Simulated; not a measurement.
# Ta2O5: symmetry broken, then relaxed

This session takes Ta2O5 and sets out to break the symmetry and see whether a relaxation comes back.

Program: an electronic-structure code. Level of theory: DFT PBEsol, scalar-relativistic, plane waves, PAW. These are calculated values, not measurements.

1 further run of the same task is left out (set aside as unsound or not needed). Runs told in other sessions of the task aren't counted.

## (1) The system as given

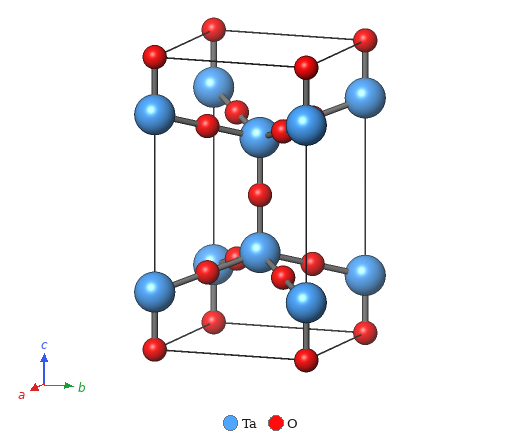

Start, viewed slightly off an axis; tantalum blue, oxygen red. Atoms on the faces are drawn again on the opposite ones. The cell drawn here is the conventional one.

Structure file:

```xyz
7
Lattice="-2.6204 2.6204 4.7914 2.6204 -2.6204 4.7914 2.6204 2.6204 -4.7914" Properties=species:S:1:pos:R:3 pbc="T T T"
Ta    0.0000    0.0000    1.8844
Ta    0.0000    0.0000    7.6985
O     0.0000    0.0000    0.0000
O    -1.3102    1.3102    2.3957
O     1.3102   -1.3102    2.3957
O     1.3102    1.3102   -2.3957
O     1.3102    1.3102    2.3957
```

It goes back to an entry of the Materials Project, which need not be the stable form.

This cell was relaxed beforehand with the same method: volume 18.80 Å³/atom, gap on the mesh 1.64 eV.

## (2) Zero of the scan

Contents of input.yaml:

```yaml
crystal:
  lattice:
    - [-2.6203668213, 2.6203668213, 4.7914432318]
    - [2.6203668213, -2.6203668213, 4.7914432318]
    - [2.6203668213, 2.6203668213, -4.7914432318]
  atoms:
    - { symbol: Ta, position: [0.1966381826, 0.1966381826, 0.0] }
    - { symbol: Ta, position: [0.8033618174, 0.8033618174, 0.0] }
    - { symbol: O, position: [0.0, 0.0, 0.0] }
    - { symbol: O, position: [0.5, 0.0, 0.0] }
    - { symbol: O, position: [0.0, 0.5, 0.0] }
    - { symbol: O, position: [0.0, 0.0, 0.5] }
    - { symbol: O, position: [0.5, 0.5, 0.5] }
basis:
  ecutwfc: 420
kpoints:
  mp_grid: { grid: [6, 6, 6] }
hamiltonian:
  xc: pbesol
scf:
  occupations: { method: gaussian, width: 0.05 }
output:
  forces: true
  stress: true
  eigenvalues: true
  write_density: true
  write_potential: true
  elf: true
  volumetric_format: npy
```

Launch:

```sh
$ dft run input.yaml --threads 2 --pin off --max-ram 5120MiB --backend cpu --events-out ev --progress --plain --runs-dir out
```

The log of the run:

```text
Warning: RAYON_NUM_THREADS=2 ignored (pool sized by the plan → 2); use --threads N
Engine: dft, aarch64-unknown-linux-gnu
Pseudopotentials: kind: paw
Pseudopotential: Ta, paw, valence charge 13, recommended cutoff 420 eV (normal), Ta.paw
Pseudopotential: O, paw, valence charge 6, recommended cutoff 420 eV (normal), O.paw
Functional definition: PBEsol
  exchange = pbesol_x
  correlation = pbesol_c
Crystal: 7 atoms, lattice volume = 131.598 Å³
Basis set: ecut = 420 eV, 2553 PW (Γ), exchange–correlation on 90×90×90 points (8 copies of the dense FFT grid, shifted against one another)
Bands: 35, of which v1, the nominal top of the filled ones, is band 28 counted from 1 (27 counted from 0)
Symmetry: 16 space group operations
Space group: I4/mmm (ITA 139), of the structure as read, at distance tolerance 5.1e-5 Å
k-points: 30 of 216
Non-local potential: Ta, projectors of the file, l = 0: 3, l = 1: 2, l = 2: 2, l = 3: 1
Non-local potential: O, projectors of the file, l = 0: 2, l = 1: 2, l = 2: 1
PAW form: soft (Blöchl's): semilocal exchange-correlation on the pseudo side does not see the compensation charge
PAW frozen core: Ta, regenerated for the run's functional, and the local potential with it (the file was generated under x = pbe(κ = 0.804, μ = 0.2195149727645171), c = pbe(β = 0.06672455060314922))
PAW frozen core: O, regenerated for the run's functional, and the local potential with it (the file was generated under x = pbe(κ = 0.804, μ = 0.2195149727645171), c = pbe(β = 0.06672455060314922))
PAW one-centre angular grid: Ta, 590 points (default); XC on 64 Gauss nodes
PAW one-centre angular grid: O, 110 points (default); XC on 64 Gauss nodes
Initial density: superposition of atomic densities (neutral atoms: chi_scale 0, normalization atom), corrected by the library's trained network
Initial wavefunctions: pseudopotential atomic-orbital guess
Functional: x = pbesol(κ = 0.804, μ = 0.12345679012345678), c = pbesol(β = 0.046)
SCF iter   1: F=—  HF=-22423.577373 eV  |F-HF|=—  |Δ(HF+E_count)|=         —  Δρ=1.46e-2  dr2=2.30e-1  ethr=1.77e-3  ⟨swp⟩=5.9  Hψ=4402  notcnv=0
preconditioner: auto → Resta (q_TF=auto, 2.366 Å⁻¹)  ε∞=4.4  [insulator: Δε(μ)=1.363 eV  Ē_g=11.152 eV  σ=0.050 eV  W_gap=1.00  n_scr=30 (ndim 8)  ℏωp=20.5 eV  f_vac=0.312  D(μ)=0.00/eV (n_scr^D=0)  ε∞_Penn≈4.4]
SCF iter   2: F=—  HF=-22423.535544 eV  |F-HF|=—  |Δ(HF+E_count)|=   4.18e-2  Δρ=4.97e-3  dr2=2.32e-2  ethr=4.12e-4  ⟨swp⟩=2.0  Hψ=1931  notcnv=0  defer=70
SCF iter   3: F=—  HF=-22423.531634 eV  |F-HF|=—  |Δ(HF+E_count)|=   3.91e-3  Δρ=1.60e-3  dr2=1.76e-3  ethr=4.14e-5  ⟨swp⟩=2.0  Hψ=1537  notcnv=0  defer=70
SCF iter   4: F=—  HF=-22423.534283 eV  |F-HF|=—  |Δ(HF+E_count)|=   2.65e-3  Δρ=2.94e-4  dr2=2.10e-4  ethr=3.14e-6  ⟨swp⟩=2.5  Hψ=1735  notcnv=0  defer=70
SCF iter   5: F=—  HF=-22423.534672 eV  |F-HF|=—  |Δ(HF+E_count)|=   3.89e-4  Δρ=3.58e-4  dr2=1.59e-4  ethr=3.75e-7  ⟨swp⟩=2.0  Hψ=1618  notcnv=0  defer=70
SCF iter   6: F=—  HF=-22423.534713 eV  |F-HF|=—  |Δ(HF+E_count)|=   4.12e-5  Δρ=1.03e-4  dr2=1.81e-5  ethr=2.83e-7  ⟨swp⟩=2.0  Hψ=1534  notcnv=0  defer=70
SCF iter   7: F=—  HF=-22423.534893 eV  |F-HF|=—  |Δ(HF+E_count)|=   1.80e-4  Δρ=2.74e-5  dr2=1.41e-6  ethr=3.23e-8  ⟨swp⟩=2.0  Hψ=1387  notcnv=0  defer=70
SCF iter   8: F=-22423.534894 eV  HF=-22423.534894 eV  |F-HF|=2.51e-10  |Δ(HF+E_count)|=   1.57e-6  Δρ=8.01e-6  dr2=9.49e-8  ethr=1.79e-10  ⟨swp⟩=12.8  Hψ=8112  notcnv=0
SCF 1 converged in 8 iterations: F = -22423.534894 eV  dr2 = 9.49e-8
SCF converged after 8 iterations
Free energy (F): -22423.534894 eV
Harris-Foulkes:  -22423.534894 eV  (|F-HF|=2.51e-10)
Internal energy: -22423.534894 eV  (E = F + TS)
E sigma→0 (E₀):  -22423.534894 eV
Fermi energy:    5.133564 eV
--- Per-component energies (eV) ---
  E_band       = -735.295814
  E_kinetic    = 1596.753485
  E_local      = -5733.739700  (includes V_loc(G=0)·N_el)
  E_nonlocal   = 277.680393
  E_hartree    = 2200.990222
  E_xc         = -792.320395
  E_vxc        = -866.875933  (∫ρ·V_xc dr)
  E_paw        = -17308.708624  (= ΣΔE_a)
  E_vpaw       = -411.101130  (= ΣTr[D̂ρ^β])
  E_aug_tail   = 0.012522  (compensation charges beyond the density's cutoff)
  E_ewald      = -2664.806529
  E_core_change = 0.603732  (= ΣΔE_core)
  E_smearing   = -0.000000  (= −TS)
  E_closure    = -0.000000  (closes the sum)
  Σ components = -22423.534894   (vs F -22423.534894, Δ=0.00e0)
--- Forces (eV/Å), atoms counted from 1 ---
  atom   1  Ta     0.00000000     0.00000000     0.00347592
  atom   2  Ta     0.00000000    -0.00000000    -0.00347592
  atom   3  O     -0.00000000     0.00000000    -0.00000000
  atom   4  O      0.00000000    -0.00000000     0.00000000
  atom   5  O      0.00000000    -0.00000000     0.00000000
  atom   6  O      0.00000000     0.00000000    -0.00000000
  atom   7  O      0.00000000     0.00000000    -0.00000000
  max |Σ_I F_I| component: 9.54e-18 eV/Å
--- Stress (GPa, compression-positive) ---
       -0.001708      -0.000000      -0.000000
       -0.000000      -0.001708      -0.000000
        0.000000      -0.000000       0.005749
  P = ⅓ Tr σ = 0.0008 GPa (0.008 kbar)
--- Band table (eV; the first three rows and the last of 30) ---
  k-point 0: bands = ["-63.9440", "-63.9422", "-30.8258", "-30.7179", "-30.6000", "-30.6000", "-30.4861", "-30.4861", "-14.2906", "-13.6303", "-13.1486", "-12.1863", "-12.1863", "-2.0844", "-1.9517", "-1.8877", "-1.1540", "-0.9924", "-0.9924", "1.0531", "1.1068", "1.1068", "2.3072", "2.3072", "2.8337", "3.1367", "3.1367", "4.3134", "5.9512", "6.2791", "6.2791", "6.9484", "8.5698", "10.4745", "10.5396"]
  k-point 1: bands = ["-63.9438", "-63.9424", "-30.8255", "-30.7205", "-30.6017", "-30.5679", "-30.5170", "-30.4847", "-14.2399", "-13.5312", "-13.0139", "-12.5441", "-12.1989", "-2.0064", "-1.9378", "-1.1974", "-0.9940", "-0.8791", "-0.8232", "0.5741", "0.9793", "1.0984", "1.8561", "2.2899", "2.4642", "2.5377", "2.8372", "4.0028", "6.3017", "6.8334", "7.1084", "7.2289", "8.9224", "10.0135", "10.3257"]
  k-point 2: bands = ["-63.9435", "-63.9427", "-30.8236", "-30.7222", "-30.6052", "-30.5793", "-30.5065", "-30.4818", "-14.1840", "-13.4194", "-13.1714", "-12.5505", "-12.2236", "-2.0045", "-1.9095", "-1.3296", "-0.9886", "-0.1345", "0.0164", "0.0909", "1.0639", "1.2211", "1.5876", "1.7578", "2.0890", "2.2756", "2.3741", "3.0674", "6.3223", "7.7583", "8.2799", "8.6118", "8.8933", "9.3309", "10.0257"]
  k-point 29: bands = ["-63.9435", "-63.9427", "-30.8177", "-30.7266", "-30.6042", "-30.6042", "-30.4820", "-30.4820", "-14.1092", "-13.8176", "-13.1465", "-12.1893", "-12.1893", "-2.0958", "-1.9162", "-1.8517", "-1.1808", "-0.1403", "-0.1403", "0.0509", "0.0509", "0.5859", "2.0362", "2.0362", "2.7907", "3.0794", "3.0794", "4.3125", "6.0700", "8.1465", "8.1465", "9.1704", "9.4299", "9.4517", "9.4517"]
```

It took 4.5 s on 2 threads of Arm Neoverse V2, shared host; peak memory 0.46 GiB.

The maps below are laid out on this run's own conventional cell (a, b, c = 5.241, 5.241, 9.583 Å).

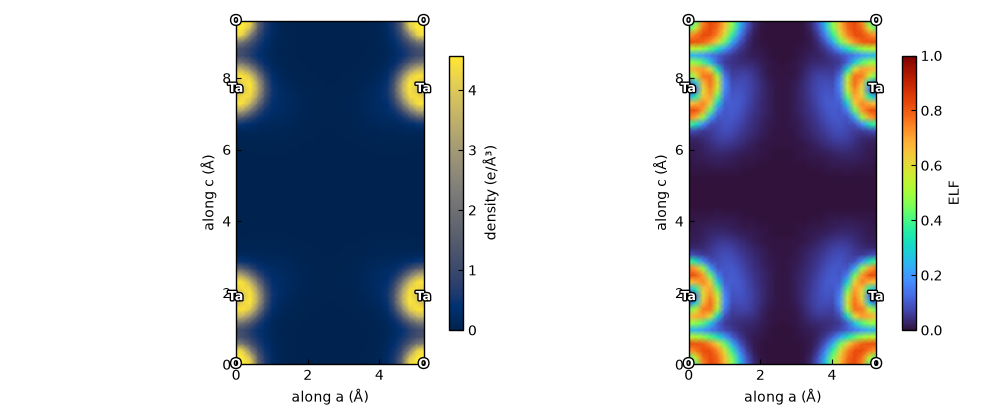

Density (left) and ELF (right) in a lattice plane of the grid's cell (edges 5.24 and 9.58 Å, at 0.000 of the third edge), which holds Ta and O. Only atoms in the plane are labelled; the density scale stops at 4.57 e/Å³. Both are smooth fields of the valence electrons: close to the nuclei they are not physical.

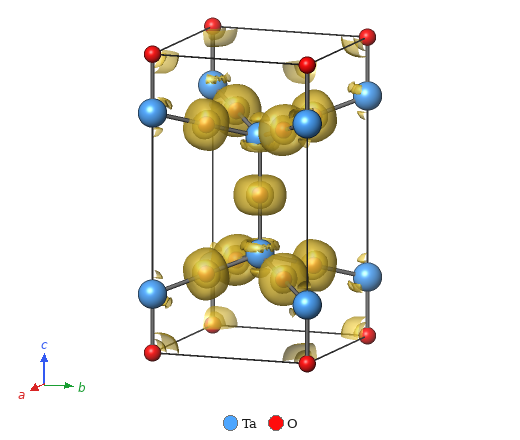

Surface of ELF = 0.77, drawn in one cell.

The highest ELF values outside the cores: 0.83 beside O, off the lines to its neighbours, 0.7 Å from O; 0.83 in the shell around O, 0.6 Å from O.

The reference gives a free energy of -22423.5349 eV, pressure 0.00 GPa, largest force 0.003 eV/Å and gap on the mesh 1.64 eV.

## (3) Breaking the symmetry

All atoms moved at random, sigma 0.02 Å a component, cell strained at random, sigma 0.06. Displacements in the unstrained cell, with the mean shift removed:

```tsv
atom	ux (Å)	uy (Å)	uz (Å)
Ta1	0.005	0.014	0.025
Ta2	-0.011	-0.006	-0.006
O3	0.010	-0.030	-0.012
O4	0.018	0.004	0.003
O5	-0.018	0.022	0.004
O6	-0.010	0.013	-0.025
O7	0.008	-0.017	0.010
```

Strain (xx, yy, zz, yz, xz, xy; engineering shear): (0.0611, 0.0687, -0.0745, 0.0149, 0.1307, 0.0322).

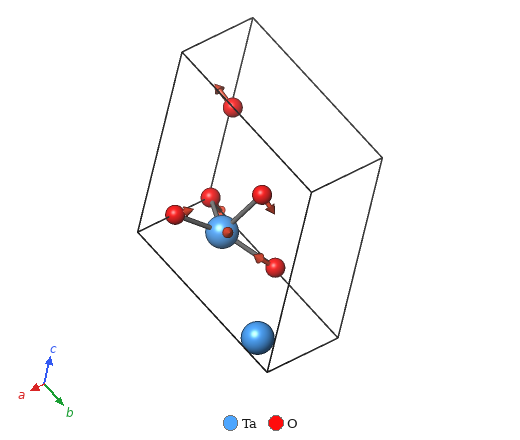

The displacements as arrows, enlarged. Each atom of the cell is drawn once.

## (4) Single point of the disturbed structure

Contents of input.yaml:

```yaml
crystal:
  lattice:
    - [-2.4250536198, 2.7939990509, 4.2828078618]
    - [3.0514771714, -2.7224291077, 4.586248791]
    - [2.50939626, 2.8067717478, -4.2436673575]
  atoms:
    - { symbol: Ta, position: [0.2020151528, 0.2002058322, 0.003668832] }
    - { symbol: Ta, position: [0.801509545, 0.8005214035, -0.0033749478] }
    - { symbol: O, position: [-0.0069124639, 0.0005826195, -0.0038611651] }
    - { symbol: O, position: [0.5010449875, 0.0036784111, 0.0040500932] }
    - { symbol: O, position: [0.0047388564, 0.4970867513, 0.0008982367] }
    - { symbol: O, position: [-0.0001387518, -0.0045541552, 0.5004670922] }
    - { symbol: O, position: [0.4977426741, 0.5024791376, 0.4981518587] }
basis:
  ecutwfc: 420
kpoints:
  mp_grid: { grid: [6, 6, 6] }
hamiltonian:
  xc: pbesol
scf:
  occupations: { method: gaussian, width: 0.05 }
output:
  forces: true
  stress: true
  eigenvalues: true
```

Launch:

```sh
$ dft run input.yaml --threads 2 --pin off --max-ram 5120MiB --backend cpu --events-out ev --progress --plain --runs-dir out
```

The log of the run:

```text
Warning: RAYON_NUM_THREADS=2 ignored (pool sized by the plan → 2); use --threads N
[... 7 set-up lines as earlier in the session ...]
Crystal: 7 atoms, lattice volume = 137.476 Å³
Basis set: ecut = 420 eV, 2695 PW (Γ), exchange–correlation on 80×90×80 points (8 copies of the dense FFT grid, shifted against one another)
Bands: 35, of which v1, the nominal top of the filled ones, is band 28 counted from 1 (27 counted from 0)
Symmetry: 1 space group operations
Space group: P1 (ITA 1), of the structure as read, at distance tolerance 5.2e-5 Å
k-points: 112 of 216 (time reversal used)
[... 10 set-up lines as earlier in the session ...]
SCF iter   1: F=—  HF=-22421.707523 eV  |F-HF|=—  |Δ(HF+E_count)|=         —  Δρ=1.51e-2  dr2=2.77e-1  ethr=1.77e-3  ⟨swp⟩=5.5  Hψ=16053  notcnv=0
preconditioner: auto → Resta (q_TF=auto, 2.349 Å⁻¹)  ε∞=4.6  [insulator: Δε(μ)=1.024 eV  Ē_g=10.547 eV  σ=0.050 eV  W_gap=1.00  n_scr=28 (ndim 8)  ℏωp=20.0 eV  f_vac=0.301  D(μ)=0.00/eV (n_scr^D=0)  ε∞_Penn≈4.6]
SCF iter   2: F=—  HF=-22421.668501 eV  |F-HF|=—  |Δ(HF+E_count)|=   3.90e-2  Δρ=6.97e-3  dr2=6.01e-2  ethr=4.95e-4  ⟨swp⟩=2.0  Hψ=7280  notcnv=0  defer=241
SCF iter   3: F=—  HF=-22421.657274 eV  |F-HF|=—  |Δ(HF+E_count)|=   1.12e-2  Δρ=1.79e-3  dr2=3.46e-3  ethr=1.07e-4  ⟨swp⟩=2.0  Hψ=5790  notcnv=0  defer=241
SCF iter   4: F=—  HF=-22421.659765 eV  |F-HF|=—  |Δ(HF+E_count)|=   2.49e-3  Δρ=1.24e-3  dr2=2.22e-3  ethr=6.19e-6  ⟨swp⟩=2.0  Hψ=6268  notcnv=0  defer=241
SCF iter   5: F=—  HF=-22421.659795 eV  |F-HF|=—  |Δ(HF+E_count)|=   3.03e-5  Δρ=3.32e-4  dr2=2.73e-4  ethr=3.97e-6  ⟨swp⟩=2.0  Hψ=5804  notcnv=0  defer=241
SCF iter   6: F=—  HF=-22421.660196 eV  |F-HF|=—  |Δ(HF+E_count)|=   4.01e-4  Δρ=3.49e-4  dr2=1.72e-4  ethr=4.88e-7  ⟨swp⟩=2.0  Hψ=5959  notcnv=0  defer=241
SCF iter   7: F=—  HF=-22421.660204 eV  |F-HF|=—  |Δ(HF+E_count)|=   7.60e-6  Δρ=1.29e-4  dr2=3.01e-5  ethr=3.06e-7  ⟨swp⟩=2.0  Hψ=5919  notcnv=0  defer=241
SCF iter   8: F=—  HF=-22421.660369 eV  |F-HF|=—  |Δ(HF+E_count)|=   1.66e-4  Δρ=4.58e-5  dr2=3.16e-6  ethr=5.37e-8  ⟨swp⟩=2.0  Hψ=5359  notcnv=0  defer=241
SCF iter   9: F=—  HF=-22421.660372 eV  |F-HF|=—  |Δ(HF+E_count)|=   3.09e-6  Δρ=3.59e-5  dr2=1.62e-6  ethr=5.65e-9  ⟨swp⟩=2.0  Hψ=5919  notcnv=0  defer=241
SCF iter  10: F=-22421.660373 eV  HF=-22421.660372 eV  |F-HF|=1.51e-7  |Δ(HF+E_count)|=   6.24e-8  Δρ=6.49e-6  dr2=5.47e-8  ethr=1.79e-10  ⟨swp⟩=9.5  Hψ=18584  notcnv=0
SCF 1 converged in 10 iterations: F = -22421.660373 eV  dr2 = 5.47e-8
SCF converged after 10 iterations
Free energy (F): -22421.660373 eV
Harris-Foulkes:  -22421.660372 eV  (|F-HF|=1.51e-7)
Internal energy: -22421.660373 eV  (E = F + TS)
E sigma→0 (E₀):  -22421.660373 eV
Fermi energy:    4.560697 eV
--- Per-component energies (eV) ---
  E_band       = -764.172316
  E_kinetic    = 1583.736596
  E_local      = -5535.658156  (includes V_loc(G=0)·N_el)
  E_nonlocal   = 275.767251
  E_hartree    = 2091.041495
  E_xc         = -788.504379
  E_vxc        = -861.863162  (∫ρ·V_xc dr)
  E_paw        = -17306.298943  (= ΣΔE_a)
  E_vpaw       = -408.243045  (= ΣTr[D̂ρ^β])
  E_aug_tail   = 0.012456  (compensation charges beyond the density's cutoff)
  E_ewald      = -2742.360424
  E_core_change = 0.603732  (= ΣΔE_core)
  E_smearing   = -0.000000  (= −TS)
  E_closure    = -0.000000  (closes the sum)
  Σ components = -22421.660373   (vs F -22421.660373, Δ=0.00e0)
--- Forces (eV/Å), atoms counted from 1 ---
  atom   1  Ta     1.19770190    -0.55441336     5.81600941
  atom   2  Ta    -1.13175263     0.38244728    -7.14033939
  atom   3  O      0.09900460     0.02830575     0.95271122
  atom   4  O     -0.28055923     0.26045498     0.03933179
  atom   5  O      0.13278542    -0.28668443     0.13868408
  atom   6  O     -0.12513078    -0.16312321     0.17564976
  atom   7  O      0.10793582     0.33304171     0.01803714
  max |Σ_I F_I| component: 8.40e-5 eV/Å
--- Stress (GPa, compression-positive) ---
      -20.690704      -4.259165      -3.129499
       -4.259165     -21.335202       0.026423
       -3.129500       0.026423      16.264127
  P = ⅓ Tr σ = -8.5873 GPa (-85.873 kbar)
--- Band table (eV; the first three rows and the last of 112) ---
  k-point 0: bands = ["-64.9690", "-64.8657", "-32.1262", "-31.8462", "-31.3734", "-31.2946", "-31.2804", "-31.2120", "-15.7169", "-13.7535", "-13.0503", "-12.4522", "-12.1688", "-3.5544", "-2.4056", "-2.2811", "-2.1125", "-1.5313", "-0.6238", "0.6547", "0.7256", "1.2693", "1.8974", "2.1995", "2.6664", "2.7790", "3.0025", "3.9230", "5.1966", "5.3058", "5.3463", "6.6464", "7.7841", "8.7840", "8.9871"]
  k-point 1: bands = ["-64.9690", "-64.8657", "-32.1262", "-31.8464", "-31.3738", "-31.2911", "-31.2800", "-31.2158", "-15.7124", "-13.7209", "-12.9649", "-12.4667", "-12.3154", "-3.5504", "-2.4105", "-2.1902", "-2.1108", "-0.9943", "-0.3949", "0.2810", "0.6941", "1.2435", "1.7964", "1.9323", "2.3264", "2.4778", "2.5670", "3.6730", "5.3293", "5.8629", "5.9887", "6.8608", "8.2358", "8.6760", "9.0424"]
  k-point 2: bands = ["-64.9690", "-64.8657", "-32.1261", "-31.8466", "-31.3746", "-31.2953", "-31.2793", "-31.2117", "-15.7044", "-13.6747", "-12.9917", "-12.4905", "-12.3327", "-3.5411", "-2.4207", "-2.1154", "-2.0283", "-1.0470", "0.2202", "0.2812", "0.8031", "1.3258", "1.6288", "1.7032", "1.8753", "2.0789", "2.2143", "2.9883", "5.3717", "6.8541", "7.0699", "7.3730", "8.1212", "8.3517", "8.9089"]
  k-point 111: bands = ["-64.9690", "-64.8657", "-32.1255", "-31.8478", "-31.3803", "-31.2999", "-31.2730", "-31.2069", "-15.6834", "-13.7755", "-13.0494", "-12.4603", "-12.1769", "-3.5136", "-2.1842", "-1.9365", "-1.9291", "-1.5896", "-0.6880", "-0.1105", "0.2397", "0.7450", "1.6427", "1.8709", "2.6246", "2.7137", "2.9739", "3.9192", "5.4317", "7.5081", "7.6088", "7.6505", "8.0199", "8.5180", "8.8365"]
```

It took 22 s on 2 threads of Arm Neoverse V2, shared host; peak memory 0.64 GiB.

[end of part 1 of 2]
